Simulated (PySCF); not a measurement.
**CHCl2F: NMR shifts at several levels of theory**

How much do the NMR shifts of CHCl2F (`FC(Cl)Cl`) depend on the level of theory, and what does each level cost?

Computed with PySCF 2.14.0, with density-fitted response routines of our own, on a single molecule in the gas phase. Atoms are numbered from 0 throughout.

**Experimental background.**

G. Saielli, R. Bini, A. Bagno, Computational 19F NMR. 2. Organic compounds, RSC Adv. 2014, ESI (exp. from Berger-Braun-Kalinowski 1994 and Everett 1995) reports: ¹⁹F shift of F0 against CFCl3 (phase not stated) -80.8 ppm.

The results are compared with them further down.

## Step 1: The starting structure

5 atoms, charge 0, multiplicity 1; geometry from: MMFF94s.

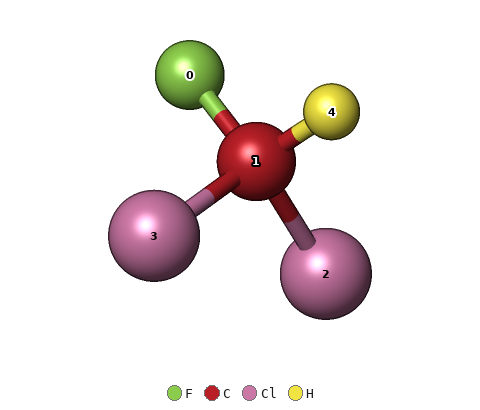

The starting geometry (fluorine green, carbon red, chlorine pink, hydrogen yellow), atoms numbered.

## Step 2: Geometry optimisation at PBE0-D3(BJ)/def2-SVP

What the job is given:

```
{"job": {"xc": "PBE0", "basis": "def2-SVP", "d3": "d3bj", "grid": 1, "kind": "geom"}, "charge": 0, "multiplicity": 1}
F     -0.059153     1.177455    -0.748095
C     -0.007288     0.095753     0.071659
Cl     1.512404    -0.767681    -0.188254
Cl    -1.397740    -0.948456    -0.242676
H     -0.048223     0.442929     1.107366
```

Standard output:

```text
step   0  E = -1058.10059839  max force = 0.015333
step   1  E = -1058.08779565  max force = 0.060853
step   2  E = -1058.09690753  max force = 0.042727
step   3  E = -1058.10047457  max force = 0.011488
step   4  E = -1058.10107192  max force = 0.004365
step   5  E = -1058.10111794  max force = 0.000937
step   6  E = -1058.10112323  max force = 0.000190
optimisation converged
```

Run time: 16 s. Hardware: 1 thread, shared host.

Step by step: (the energy doesn't fall at every step)

| step | energy from step 0 (eV) | largest force component (eV/Å) |
| --- | --- | --- |
| 0 | 0.0000 | 0.7885 |
| 1 | 0.3484 | 3.1292 |
| 2 | 0.1004 | 2.1971 |
| 3 | 0.0034 | 0.5907 |
| 4 | -0.0129 | 0.2245 |
| 5 | -0.0141 | 0.0482 |
| 6 | -0.0143 | 0.0098 |

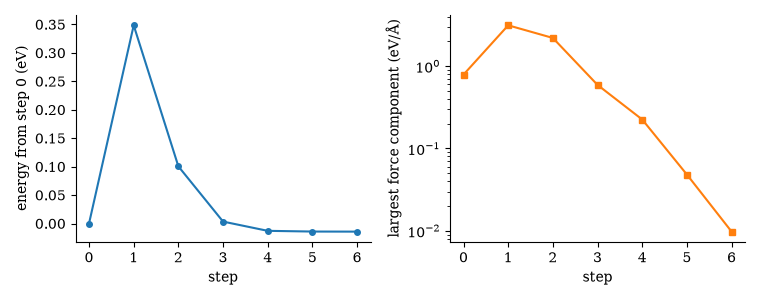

Energy and force, step by step.

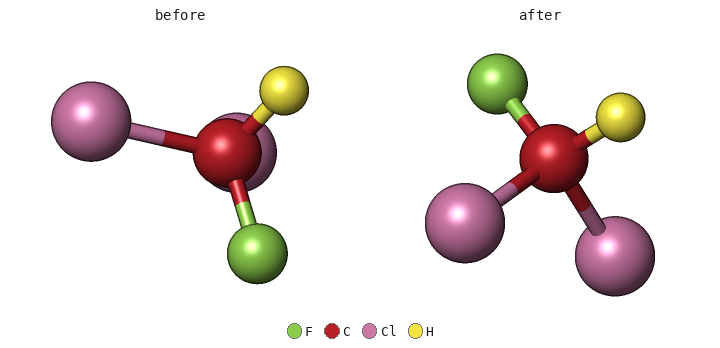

Before and after, at one scale.

Close pairs (by a distance rule), those that changed most:

| bond | before (Å) | after (Å) | change (Å) |
| --- | --- | --- | --- |
| F0–C1 | 1.358 | 1.333 | -0.026 |
| C1–H4 | 1.093 | 1.098 | +0.005 |
| C1–Cl2 | 1.767 | 1.766 | -0.001 |
| C1–Cl3 | 1.767 | 1.766 | -0.001 |

The end geometry stands in the next job.

| at the end point | value |
| --- | --- |
| point group (found at 0.08 Å tolerance) | Cs |
| rotational constants (GHz, main isotopes) | 7.014, 3.282, 2.339 |
| dipole moment (D) | 1.31 |

## Step 3: NMR shieldings: HF/pcSseg-2

What the job is given:

```
{"job": {"kind": "nmr", "xc": "HF", "basis": "pcSseg-2", "pop": false}, "charge": 0, "multiplicity": 1}
F      0.041802    -1.298461     0.475317
C     -0.001481    -0.014805     0.120452
Cl    -1.459386     0.291951    -0.827830
Cl     1.457406     0.401933    -0.783838
H     -0.038297     0.619375     1.015899
```

Level: GIAO HF/pcSseg-2 NMR shielding, non-relativistic, gas phase.

Standard output:

```text
final grid: 51680 points
cycle   1  E = -1056.8041818106  dE =  6.538e-01  |g| = 7.923e-01  |ddm| = 1.513e+00
cycle   2  E = -1056.8881086461  dE = -8.393e-02  |g| = 6.113e-01  |ddm| = 7.374e-01
cycle   3  E = -1056.9587662214  dE = -7.066e-02  |g| = 5.251e-02  |ddm| = 3.114e-01
cycle   4  E = -1056.9603321133  dE = -1.566e-03  |g| = 1.673e-02  |ddm| = 7.606e-02
cycle   5  E = -1056.9605119866  dE = -1.799e-04  |g| = 6.302e-03  |ddm| = 2.809e-02
cycle   6  E = -1056.9605301742  dE = -1.819e-05  |g| = 2.175e-03  |ddm| = 9.134e-03
cycle   7  E = -1056.9605325213  dE = -2.347e-06  |g| = 5.537e-04  |ddm| = 3.554e-03
cycle   8  E = -1056.9605327114  dE = -1.901e-07  |g| = 1.255e-04  |ddm| = 1.078e-03
cycle   9  E = -1056.9605327243  dE = -1.294e-08  |g| = 4.517e-05  |ddm| = 2.539e-04
cycle  10  E = -1056.9605327257  dE = -1.439e-09  |g| = 1.273e-05  |ddm| = 8.690e-05
cycle  11  E = -1056.9605327259  dE = -1.448e-10  |g| = 4.478e-06  |ddm| = 2.904e-05
converged SCF energy = -1056.9605327259

GIAO shielding tensors (ppm)
atom      isotropic    diamagn.    paramagn.     s11        s22        s33       span
  0 F      316.795     466.925    -150.130    232.299    354.643    363.443    131.145
  1 C       88.511     232.991    -144.479     59.643     92.087    113.804     54.161
  2 Cl     658.053    1145.157    -487.104    363.558    570.636   1039.965    676.407
  3 Cl     657.838    1145.159    -487.322    363.105    570.368   1040.041    676.936
  4 H       24.886      27.290      -2.404     21.221     24.130     29.306      8.085
```

It took 8.1 s on 1 thread, shared host.

The references, computed at this level on geometries of the same kind, shield at (ppm): ¹H TMS 31.68, ¹³C TMS 191.5, ¹⁹F CFCl3 245.3, ³⁵Cl HCl 945. Their shielding less the atom's gives the shift. The references are single molecules in the gas phase, so shifts against H2O, NH3, PH3, H3PO4 or CFCl3 are not on the usual liquid scales and can be off by tens of ppm. Atoms listed in one row are averaged.

| atoms | environment | σ (ppm) | δ (ppm) | measured |
| --- | --- | --- | --- | --- |
| C1 | sp3 CH bonded to 2 Cl and F | 88.5 | 103.0 | – |
| H4 | hydrogen on an sp3 CH bonded to 2 Cl and F | 24.89 | 6.80 | – |
| F0 | fluorine on an sp3 carbon | 316.8 | -71.5 | -80.8 |
| Cl2, Cl3 | chlorine bonded to C | 658 | 287 | – |

Measured data from: G. Saielli, R. Bini, A. Bagno, Computational 19F NMR. 2. Organic compounds, RSC Adv. 2014, ESI (exp. from Berger-Braun-Kalinowski 1994 and Everett 1995), against CFCl3.

## Step 4: Shielding tensors: LDA/pcSseg-2

What the job is given:

```
{"job": {"kind": "nmr", "xc": "LDA", "basis": "pcSseg-2", "pop": false}, "charge": 0, "multiplicity": 1}
F      0.041802    -1.298461     0.475317
C     -0.001481    -0.014805     0.120452
Cl    -1.459386     0.291951    -0.827830
Cl     1.457406     0.401933    -0.783838
H     -0.038297     0.619375     1.015899
```

With the program's defaults for keys left out, this is: GIAO LDA/pcSseg-2 NMR shielding, non-relativistic, gas phase.

Standard output:

```text
coarse grid: 6040 points
cycle   1  E = -1055.0772482425  dE =  4.157e-01  |g| = 5.277e-01  |ddm| = 1.630e+00
cycle   2  E = -1054.9103360103  dE =  1.669e-01  |g| = 1.117e+00  |ddm| = 8.028e-01
cycle   3  E = -1055.1246769521  dE = -2.143e-01  |g| = 7.776e-02  |ddm| = 5.498e-01
cycle   4  E = -1055.1257414750  dE = -1.065e-03  |g| = 4.180e-02  |ddm| = 9.506e-02
cycle   5  E = -1055.1260795204  dE = -3.380e-04  |g| = 3.598e-03  |ddm| = 3.316e-02
cycle   6  E = -1055.1260805691  dE = -1.049e-06  |g| = 2.278e-03  |ddm| = 3.007e-03
final grid: 51680 points
cycle   7  E = -1055.1153464077  dE = -2.940e-05  |g| = 4.405e-03  |ddm| = 1.741e-02
cycle   8  E = -1055.1153304968  dE =  1.591e-05  |g| = 9.359e-03  |ddm| = 8.800e-03
cycle   9  E = -1055.1153507732  dE = -2.028e-05  |g| = 5.566e-04  |ddm| = 6.247e-03
cycle  10  E = -1055.1153508292  dE = -5.602e-08  |g| = 2.042e-04  |ddm| = 5.603e-04
cycle  11  E = -1055.1153508383  dE = -9.072e-09  |g| = 3.674e-05  |ddm| = 1.481e-04
cycle  12  E = -1055.1153508384  dE = -1.721e-10  |g| = 1.505e-05  |ddm| = 1.975e-05
converged SCF energy = -1055.1153508384

GIAO shielding tensors (ppm)
atom      isotropic    diamagn.    paramagn.     s11        s22        s33       span
  0 F      236.113     467.395    -231.282    136.679    266.248    305.411    168.732
  1 C       48.392     237.381    -188.989      7.521     57.514     80.141     72.619
  2 Cl     519.924    1145.542    -625.618    183.875    426.843    949.054    765.179
  3 Cl     519.611    1145.542    -625.932    183.198    426.429    949.205    766.008
  4 H       22.826      26.813      -3.988     19.511     22.667     26.299      6.788
```

Run time: 14 s. Hardware: 1 thread, shared host.

In short: δ C1 131.9, F0 -97.9, Cl2 423, H4 7.95 ppm (means over like atoms).

## Step 5: Shielding tensors: PBE/pcSseg-2

What the job is given:

```
{"job": {"kind": "nmr", "xc": "PBE", "basis": "pcSseg-2", "pop": false}, "charge": 0, "multiplicity": 1}
F      0.041802    -1.298461     0.475317
C     -0.001481    -0.014805     0.120452
Cl    -1.459386     0.291951    -0.827830
Cl     1.457406     0.401933    -0.783838
H     -0.038297     0.619375     1.015899
```

Method: GIAO PBE/pcSseg-2 NMR shielding, non-relativistic, gas phase.

Standard output:

```text
coarse grid: 6040 points
cycle   1  E = -1058.4734473109  dE =  4.296e-01  |g| = 5.475e-01  |ddm| = 1.600e+00
cycle   2  E = -1058.2955843528  dE =  1.779e-01  |g| = 1.155e+00  |ddm| = 8.180e-01
cycle   3  E = -1058.5247670997  dE = -2.292e-01  |g| = 7.688e-02  |ddm| = 5.624e-01
cycle   4  E = -1058.5259076980  dE = -1.141e-03  |g| = 3.836e-02  |ddm| = 9.663e-02
cycle   5  E = -1058.5261901668  dE = -2.825e-04  |g| = 3.544e-03  |ddm| = 3.049e-02
cycle   6  E = -1058.5261916068  dE = -1.440e-06  |g| = 1.927e-03  |ddm| = 3.044e-03
final grid: 51680 points
cycle   7  E = -1058.5353315141  dE = -6.840e-05  |g| = 1.002e-02  |ddm| = 2.435e-02
cycle   8  E = -1058.5352782097  dE =  5.330e-05  |g| = 1.781e-02  |ddm| = 1.502e-02
cycle   9  E = -1058.5353484093  dE = -7.020e-05  |g| = 2.797e-03  |ddm| = 1.155e-02
cycle  10  E = -1058.5353497115  dE = -1.302e-06  |g| = 4.004e-04  |ddm| = 2.203e-03
cycle  11  E = -1058.5353497491  dE = -3.761e-08  |g| = 1.199e-04  |ddm| = 4.296e-04
cycle  12  E = -1058.5353497516  dE = -2.479e-09  |g| = 4.278e-05  |ddm| = 7.910e-05
cycle  13  E = -1058.5353497518  dE = -2.435e-10  |g| = 1.284e-05  |ddm| = 2.630e-05
converged SCF energy = -1058.5353497518

GIAO shielding tensors (ppm)
atom      isotropic    diamagn.    paramagn.     s11        s22        s33       span
  0 F      236.941     467.908    -230.967    138.882    273.152    298.788    159.907
  1 C       50.879     236.949    -186.070     10.819     60.089     81.730     70.911
  2 Cl     544.092    1145.764    -601.672    221.036    445.335    965.904    744.868
  3 Cl     543.801    1145.765    -601.964    220.413    444.950    966.041    745.628
  4 H       23.297      27.243      -3.946     19.971     23.128     26.793      6.821
```

It took 18 s on 1 thread, shared host.

In short: δ C1 128.5, F0 -94.0, Cl2 390, H4 7.88 ppm (means over like atoms).

## Step 6: Nuclear shieldings: BLYP/pcSseg-2

What the job is given:

```
{"job": {"kind": "nmr", "xc": "BLYP", "basis": "pcSseg-2", "pop": false}, "charge": 0, "multiplicity": 1}
F      0.041802    -1.298461     0.475317
C     -0.001481    -0.014805     0.120452
Cl    -1.459386     0.291951    -0.827830
Cl     1.457406     0.401933    -0.783838
H     -0.038297     0.619375     1.015899
```

With the program's defaults for keys left out, this is: GIAO BLYP/pcSseg-2 NMR shielding, non-relativistic, gas phase.

Standard output:

```text
coarse grid: 6040 points
cycle   1  E = -1058.9630630058  dE =  4.274e-01  |g| = 5.843e-01  |ddm| = 1.579e+00
cycle   2  E = -1058.7551667828  dE =  2.079e-01  |g| = 1.256e+00  |ddm| = 8.783e-01
cycle   3  E = -1059.0202960339  dE = -2.651e-01  |g| = 8.159e-02  |ddm| = 6.026e-01
cycle   4  E = -1059.0215781115  dE = -1.282e-03  |g| = 4.203e-02  |ddm| = 1.049e-01
cycle   5  E = -1059.0219110898  dE = -3.330e-04  |g| = 3.905e-03  |ddm| = 3.353e-02
cycle   6  E = -1059.0219130779  dE = -1.988e-06  |g| = 2.261e-03  |ddm| = 3.342e-03
final grid: 51680 points
cycle   7  E = -1059.0247953825  dE = -4.647e-05  |g| = 6.992e-03  |ddm| = 2.043e-02
cycle   8  E = -1059.0247753011  dE =  2.008e-05  |g| = 1.359e-02  |ddm| = 7.693e-03
cycle   9  E = -1059.0248021417  dE = -2.684e-05  |g| = 1.002e-03  |ddm| = 5.351e-03
cycle  10  E = -1059.0248023227  dE = -1.809e-07  |g| = 3.324e-04  |ddm| = 1.020e-03
cycle  11  E = -1059.0248023431  dE = -2.042e-08  |g| = 7.940e-05  |ddm| = 2.642e-04
cycle  12  E = -1059.0248023443  dE = -1.189e-09  |g| = 3.709e-05  |ddm| = 6.991e-05
cycle  13  E = -1059.0248023446  dE = -2.979e-10  |g| = 4.720e-06  |ddm| = 2.810e-05
converged SCF energy = -1059.0248023446

GIAO shielding tensors (ppm)
atom      isotropic    diamagn.    paramagn.     s11        s22        s33       span
  0 F      234.710     468.713    -234.003    137.163    272.546    294.421    157.258
  1 C       44.708     235.420    -190.712      3.886     54.767     75.471     71.586
  2 Cl     519.319    1146.077    -626.758    182.302    409.010    966.646    784.344
  3 Cl     519.017    1146.078    -627.061    181.664    408.604    966.784    785.120
  4 H       23.482      27.367      -3.885     20.226     23.375     26.844      6.618
```

Run time: 18 s. Hardware: 1 thread, shared host.

Key values: δ C1 130.3, F0 -91.6, Cl2 401, H4 7.89 ppm (means over like atoms).

## Step 7: Shielding tensors: BP86/pcSseg-2

What the job is given:

```
{"job": {"kind": "nmr", "xc": "BP86", "basis": "pcSseg-2", "pop": false}, "charge": 0, "multiplicity": 1}
F      0.041802    -1.298461     0.475317
C     -0.001481    -0.014805     0.120452
Cl    -1.459386     0.291951    -0.827830
Cl     1.457406     0.401933    -0.783838
H     -0.038297     0.619375     1.015899
```

With the program's defaults for keys left out, this is: GIAO BP86/pcSseg-2 NMR shielding, non-relativistic, gas phase.

Standard output:

```text
coarse grid: 6040 points
cycle   1  E = -1059.0790558678  dE =  4.324e-01  |g| = 5.623e-01  |ddm| = 1.594e+00
cycle   2  E = -1058.8903812067  dE =  1.887e-01  |g| = 1.190e+00  |ddm| = 8.383e-01
cycle   3  E = -1059.1333425265  dE = -2.430e-01  |g| = 7.785e-02  |ddm| = 5.785e-01
cycle   4  E = -1059.1345035312  dE = -1.161e-03  |g| = 3.862e-02  |ddm| = 9.615e-02
cycle   5  E = -1059.1347845218  dE = -2.810e-04  |g| = 3.671e-03  |ddm| = 3.000e-02
cycle   6  E = -1059.1347861055  dE = -1.584e-06  |g| = 1.971e-03  |ddm| = 3.099e-03
final grid: 51680 points
cycle   7  E = -1059.1381706205  dE = -5.575e-05  |g| = 7.865e-03  |ddm| = 2.206e-02
cycle   8  E = -1059.1381605624  dE =  1.006e-05  |g| = 8.852e-03  |ddm| = 9.111e-03
cycle   9  E = -1059.1381736241  dE = -1.306e-05  |g| = 3.737e-03  |ddm| = 7.667e-03
cycle  10  E = -1059.1381766746  dE = -3.050e-06  |g| = 5.437e-04  |ddm| = 2.713e-03
cycle  11  E = -1059.1381767420  dE = -6.735e-08  |g| = 8.243e-05  |ddm| = 4.658e-04
cycle  12  E = -1059.1381767430  dE = -1.033e-09  |g| = 4.059e-05  |ddm| = 5.504e-05
cycle  13  E = -1059.1381767432  dE = -2.572e-10  |g| = 9.402e-06  |ddm| = 2.252e-05
converged SCF energy = -1059.1381767432

GIAO shielding tensors (ppm)
atom      isotropic    diamagn.    paramagn.     s11        s22        s33       span
  0 F      238.430     467.342    -228.913    139.763    274.798    300.728    160.964
  1 C       50.637     237.314    -186.676     10.629     60.026     81.257     70.628
  2 Cl     540.664    1145.909    -605.245    213.874    441.296    966.820    752.946
  3 Cl     540.375    1145.910    -605.534    213.254    440.914    966.958    753.703
  4 H       23.366      27.179      -3.813     20.087     23.217     26.794      6.707
```

Wall time 18 s (1 thread, shared host).

This run: δ C1 128.5, F0 -94.5, Cl2 390, H4 7.87 ppm (means over like atoms).

## Step 8: Shielding tensors: OPBE/pcSseg-2

What the job is given:

```
{"job": {"kind": "nmr", "xc": "OPBE", "basis": "pcSseg-2", "pop": false}, "charge": 0, "multiplicity": 1}
F      0.041802    -1.298461     0.475317
C     -0.001481    -0.014805     0.120452
Cl    -1.459386     0.291951    -0.827830
Cl     1.457406     0.401933    -0.783838
H     -0.038297     0.619375     1.015899
```

With the program's defaults for keys left out, this is: GIAO OPBE/pcSseg-2 NMR shielding, non-relativistic, gas phase.

Standard output:

```text
coarse grid: 6040 points
cycle   1  E = -1058.8763128992  dE =  4.367e-01  |g| = 5.752e-01  |ddm| = 1.636e+00
cycle   2  E = -1058.6978066938  dE =  1.785e-01  |g| = 1.164e+00  |ddm| = 8.407e-01
cycle   3  E = -1058.9347597906  dE = -2.370e-01  |g| = 8.977e-02  |ddm| = 5.694e-01
cycle   4  E = -1058.9364843088  dE = -1.725e-03  |g| = 3.288e-02  |ddm| = 1.043e-01
cycle   5  E = -1058.9366841216  dE = -1.998e-04  |g| = 5.918e-03  |ddm| = 2.536e-02
cycle   6  E = -1058.9366877157  dE = -3.594e-06  |g| = 3.898e-03  |ddm| = 5.984e-03
cycle   7  E = -1058.9366906141  dE = -2.898e-06  |g| = 1.033e-03  |ddm| = 2.939e-03
final grid: 51680 points
cycle   8  E = -1058.9350800354  dE = -2.696e-04  |g| = 2.763e-02  |ddm| = 6.379e-02
cycle   9  E = -1058.9350793278  dE =  7.075e-07  |g| = 2.300e-02  |ddm| = 3.238e-02
cycle  10  E = -1058.9351462232  dE = -6.690e-05  |g| = 6.644e-03  |ddm| = 1.789e-02
cycle  11  E = -1058.9351540979  dE = -7.875e-06  |g| = 1.275e-03  |ddm| = 3.446e-03
cycle  12  E = -1058.9351544683  dE = -3.705e-07  |g| = 1.904e-04  |ddm| = 1.077e-03
cycle  13  E = -1058.9351544751  dE = -6.743e-09  |g| = 8.219e-05  |ddm| = 2.153e-04
cycle  14  E = -1058.9351544763  dE = -1.201e-09  |g| = 3.746e-05  |ddm| = 7.152e-05
cycle  15  E = -1058.9351544765  dE = -2.840e-10  |g| = 4.373e-06  |ddm| = 2.199e-05
converged SCF energy = -1058.9351544765

GIAO shielding tensors (ppm)
atom      isotropic    diamagn.    paramagn.     s11        s22        s33       span
  0 F      247.457     468.347    -220.890    151.982    284.538    305.852    153.870
  1 C       60.516     238.359    -177.844     22.545     69.223     89.779     67.234
  2 Cl     590.302    1146.196    -555.895    292.884    500.280    977.741    684.857
  3 Cl     590.043    1146.197    -556.154    292.324    499.939    977.865    685.541
  4 H       23.344      27.262      -3.918     19.910     23.090     27.033      7.123
```

It took 19 s on 1 thread, shared host.

Key values: δ C1 123.9, F0 -92.3, Cl2 354, H4 7.85 ppm (means over like atoms).

## Step 9: NMR shieldings: KT2/pcSseg-2

What the job is given:

```
{"job": {"kind": "nmr", "xc": "KT2", "basis": "pcSseg-2", "pop": false}, "charge": 0, "multiplicity": 1}
F      0.041802    -1.298461     0.475317
C     -0.001481    -0.014805     0.120452
Cl    -1.459386     0.291951    -0.827830
Cl     1.457406     0.401933    -0.783838
H     -0.038297     0.619375     1.015899
```

With the program's defaults for keys left out, this is: GIAO KT2/pcSseg-2 NMR shielding, non-relativistic, gas phase.

Standard output:

```text
coarse grid: 6040 points
cycle   1  E = -1067.7106143153  dE =  4.726e-01  |g| = 7.018e-01  |ddm| = 1.565e+00
cycle   2  E = -1067.4552020318  dE =  2.554e-01  |g| = 1.414e+00  |ddm| = 1.010e+00
cycle   3  E = -1067.7884073625  dE = -3.332e-01  |g| = 1.231e-01  |ddm| = 7.099e-01
cycle   4  E = -1067.7913084461  dE = -2.901e-03  |g| = 3.403e-02  |ddm| = 1.206e-01
cycle   5  E = -1067.7914832530  dE = -1.748e-04  |g| = 1.321e-02  |ddm| = 2.849e-02
cycle   6  E = -1067.7915206395  dE = -3.739e-05  |g| = 4.860e-03  |ddm| = 1.133e-02
cycle   7  E = -1067.7915252709  dE = -4.631e-06  |g| = 7.329e-04  |ddm| = 3.175e-03
final grid: 51680 points
cycle   8  E = -1067.7920807051  dE = -2.603e-04  |g| = 3.265e-02  |ddm| = 6.226e-02
cycle   9  E = -1067.7918191065  dE =  2.616e-04  |g| = 4.700e-02  |ddm| = 3.786e-02
cycle  10  E = -1067.7921790846  dE = -3.600e-04  |g| = 1.070e-02  |ddm| = 2.832e-02
cycle  11  E = -1067.7922011307  dE = -2.205e-05  |g| = 1.612e-03  |ddm| = 7.202e-03
cycle  12  E = -1067.7922016850  dE = -5.543e-07  |g| = 3.877e-04  |ddm| = 1.441e-03
cycle  13  E = -1067.7922017138  dE = -2.879e-08  |g| = 1.028e-04  |ddm| = 3.193e-04
cycle  14  E = -1067.7922017159  dE = -2.112e-09  |g| = 2.653e-05  |ddm| = 7.686e-05
cycle  15  E = -1067.7922017161  dE = -1.580e-10  |g| = 2.549e-06  |ddm| = 2.067e-05
converged SCF energy = -1067.7922017161

GIAO shielding tensors (ppm)
atom      isotropic    diamagn.    paramagn.     s11        s22        s33       span
  0 F      232.381     467.698    -235.317    129.183    278.550    289.410    160.226
  1 C       57.979     238.066    -180.087     20.126     66.580     87.231     67.105
  2 Cl     562.472    1147.746    -585.274    249.158    465.949    972.308    723.150
  3 Cl     562.209    1147.748    -585.539    248.596    465.598    972.433    723.838
  4 H       23.252      27.382      -4.130     19.814     23.054     26.888      7.073
```

Wall time 19 s (1 thread, shared host).

Key values: δ C1 124.3, F0 -96.0, Cl2 380, H4 7.93 ppm (means over like atoms).

## Step 10: NMR shieldings: KT3/pcSseg-2

What the job is given:

```
{"job": {"kind": "nmr", "xc": "KT3", "basis": "pcSseg-2", "pop": false}, "charge": 0, "multiplicity": 1}
F      0.041802    -1.298461     0.475317
C     -0.001481    -0.014805     0.120452
Cl    -1.459386     0.291951    -0.827830
Cl     1.457406     0.401933    -0.783838
H     -0.038297     0.619375     1.015899
```

With the program's defaults for keys left out, this is: GIAO KT3/pcSseg-2 NMR shielding, non-relativistic, gas phase.

Standard output:

```text
coarse grid: 6040 points
cycle   1  E = -1066.9063757679  dE =  4.649e-01  |g| = 7.105e-01  |ddm| = 1.573e+00
cycle   2  E = -1066.6556028638  dE =  2.508e-01  |g| = 1.406e+00  |ddm| = 1.014e+00
cycle   3  E = -1066.9866412428  dE = -3.310e-01  |g| = 1.292e-01  |ddm| = 7.000e-01
cycle   4  E = -1066.9900050469  dE = -3.364e-03  |g| = 3.117e-02  |ddm| = 1.283e-01
cycle   5  E = -1066.9901731546  dE = -1.681e-04  |g| = 8.701e-03  |ddm| = 2.560e-02
cycle   6  E = -1066.9901871089  dE = -1.395e-05  |g| = 4.621e-03  |ddm| = 7.993e-03
cycle   7  E = -1066.9901914782  dE = -4.369e-06  |g| = 8.006e-04  |ddm| = 3.163e-03
final grid: 51680 points
cycle   8  E = -1066.9902506436  dE = -2.901e-04  |g| = 3.364e-02  |ddm| = 6.742e-02
cycle   9  E = -1066.9901097182  dE =  1.409e-04  |g| = 4.043e-02  |ddm| = 3.671e-02
cycle  10  E = -1066.9903366211  dE = -2.269e-04  |g| = 1.229e-02  |ddm| = 2.427e-02
cycle  11  E = -1066.9903634971  dE = -2.688e-05  |g| = 1.635e-03  |ddm| = 7.027e-03
cycle  12  E = -1066.9903641167  dE = -6.197e-07  |g| = 3.456e-04  |ddm| = 1.538e-03
cycle  13  E = -1066.9903641409  dE = -2.413e-08  |g| = 1.096e-04  |ddm| = 3.200e-04
cycle  14  E = -1066.9903641434  dE = -2.508e-09  |g| = 2.556e-05  |ddm| = 7.776e-05
cycle  15  E = -1066.9903641435  dE = -1.469e-10  |g| = 3.736e-06  |ddm| = 1.954e-05
converged SCF energy = -1066.9903641435

GIAO shielding tensors (ppm)
atom      isotropic    diamagn.    paramagn.     s11        s22        s33       span
  0 F      238.551     469.098    -230.547    139.336    284.997    291.320    151.984
  1 C       57.989     237.355    -179.365     20.390     66.973     86.605     66.215
  2 Cl     574.089    1147.822    -573.733    267.984    473.218    981.066    713.083
  3 Cl     573.832    1147.824    -573.992    267.439    472.871    981.186    713.747
  4 H       23.470      27.574      -4.104     20.020     23.250     27.139      7.119
```

Run time: 19 s. Hardware: 1 thread, shared host.

In short: δ C1 123.3, F0 -91.6, Cl2 363, H4 7.88 ppm (means over like atoms).

(Part 1 of 2 ends here.)
